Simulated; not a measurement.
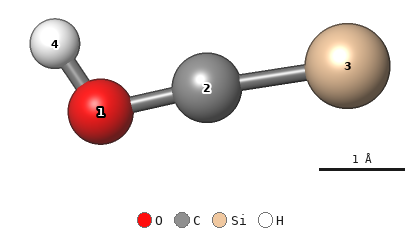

The input geometry (ball-and-stick view, seen on its broad side; atoms are numbered from 1 in the order of the input).

**Run report: CHOSi, single-point calculation**

System: CHOSi, multiplicity 2.
Method: UKS PBE-D4/def2-TZVPP.

The geometry comes from this level: PBE0-D4/def2-TZVP.

### Input
```yaml
crystal:
  periodic: [false, false, false]
  atoms:
    - {symbol: O, position_ang: [-0.718711, 0.444989, -0.526051]}
    - {symbol: C, position_ang: [0.082504, -0.346196, 0.101330]}
    - {symbol: Si, position_ang: [1.063437, -1.467205, 0.890574]}
    - {symbol: H, position_ang: [-0.427229, 1.368413, -0.465853]}
basis:
  gaussian: {orbitals: def2-TZVPP}
magnetization: {spin_polarized: true, initial_magnetization: 1}
hamiltonian: {xc: pbe, dispersion: d4}
```

Machine: 2 threads of Arm Neoverse V2, 23 GiB of memory available, shared host.

Command:
```bash
dft run in.yaml --threads 2 --pin off --events-out ev --progress --plain --max-ram 4352MiB
```

### Output
```
Functional definition: PBE
  name "PBE"
  cite "Perdew, Burke & Ernzerhof, Phys. Rev. Lett. 77, 3865 (1996) doi:10.1103/PhysRevLett.77.3865"
  parent pbe
  parameter kappa = 0.804
  parameter beta = 0.06672455060314922
  exchange = pbe_x(kappa = kappa, mu = beta*pi^2/3)
  correlation = pbe_c(beta = beta)
678 factors; their error is unknown
mean field evaluation 1: about -10959.3395 eV, gradient 4.4e1 eV
mean field evaluation 2: about -10882.0707 eV, gradient 1.1e2 eV
mean field evaluation 4: about -10967.5177 eV, gradient 1.5e1 eV
mean field evaluation 8: about -10968.4096 eV, gradient 7.9e-2 eV
mean field evaluation 16: about -10968.3896 eV, gradient 3.3e-4 eV
mean field evaluation 32: about -10967.9444 eV, gradient 5.8e-1 eV
mean field -10968.38960988 eV, -403.0808835215 hartree, gradient 2.8e-5 eV, S^2 0.753664; 4 other end points of the search recorded, 0 dependent functions left out
reference -10968.38964092 eV, -403.0808846623 hartree; 15, 14 occupied and 103, 104 virtual orbitals, 678 factors
Total energy: -10968.45528176 eV, -403.0832969187 hartree
```

### Results in brief

```json
{"quantity": "outcome", "value": "converged"}
{"quantity": "total energy", "value": "−10968.4553 eV"}
{"quantity": "mean-field energy", "value": "−10968.3896 eV"}
{"quantity": "dispersion energy", "value": "−0.0656 eV"}
{"quantity": "⟨S²⟩", "value": "0.754"}
{"quantity": "SCF solution under orbital rotations", "value": "stable"}
{"quantity": "wall time", "value": "2.7 s (CPU time 5.2 s)"}
{"quantity": "peak memory", "value": "0.18 GiB"}
```
